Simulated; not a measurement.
# Relaxation around Na on the Mo site in Na₂MoO₄

Na on the Mo site in Na₂MoO₄, a crystal with space group Fd3̄m: charge state −5, in a supercell of 56 atoms whose total spin moment was set to 2 μB. The atoms were relaxed with PBEsol.

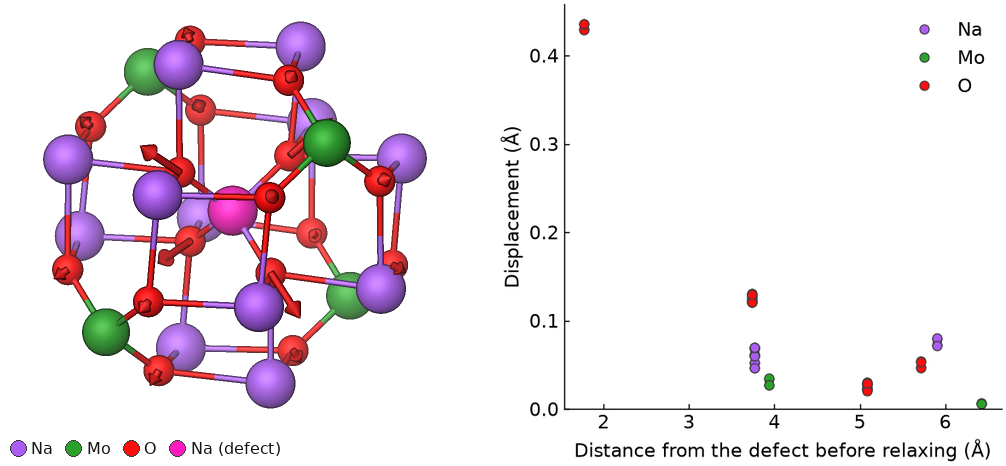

Left: the surroundings of the defect before relaxing, with arrows 3 times as long as the displacements. Right: how far each other atom moves.

The nearest neighbours of the Na atom are four O. Their distance from it grows from 1.77 to 2.21 Å on average. The largest displacement of another atom is 0.44 Å; beyond 4.5 Å, half the shortest distance between a defect and its periodic image, no atom moves by more than 0.09 Å.

Run time: 2.7 min on 4 threads of Arm Neoverse V2, shared host (relaxation of atoms, PBEsol, spin-polarised, Na17Mo7O32, 56 atoms, charge -5, k-mesh 1×1×1, cutoff 420 eV).
